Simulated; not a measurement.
# Neighbours in YbMn₂Sb₂, shell by shell

YbMn₂Sb₂ (space group P3̄m1, No. 164); a = 4.340 Å and c = 7.126 Å. This is the relaxed structure, by PBE with D3(BJ) dispersion.

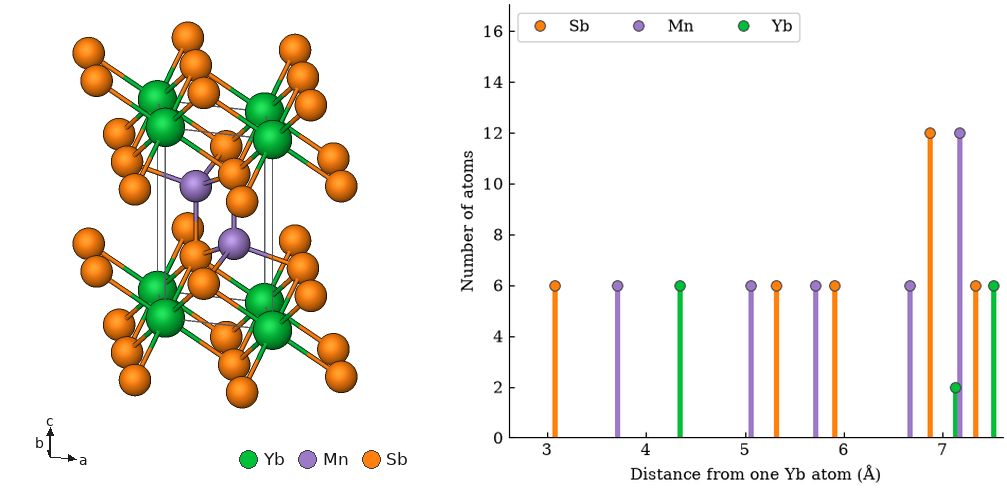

Counting outward from one Yb, the atoms come in shells: 6 Sb at 3.07 Å, 6 Mn at 3.71 Å, 6 Yb at 4.34 Å and 6 Mn at 5.06 Å. A pair distribution function has its peaks at these distances, each broadened by the atoms' motion. The nearest other Yb atoms lie 4.34 Å away, 1.41 times as far as the first shell.

```
distance (Å)  element  atoms
       3.075       Sb      6
       3.710       Mn      6
       4.340       Yb      6
       5.055       Mn      6
       5.319       Sb      6
       5.710       Mn      6
       5.903       Sb      6
       6.663       Mn      6
       6.865       Sb     12
       7.126       Yb      2
       7.172       Mn     12
       7.327       Sb      6
       7.518       Yb      6
```

Cost of the run (cell relaxation, PBE+D3(BJ), spin-polarised, YbMn2Sb2, 5 atoms, k-mesh 9×9×6, cutoff 420 eV): 14 s of wall time on 1 × NVIDIA GB200 with 16 threads of Arm Neoverse V2, shared host.
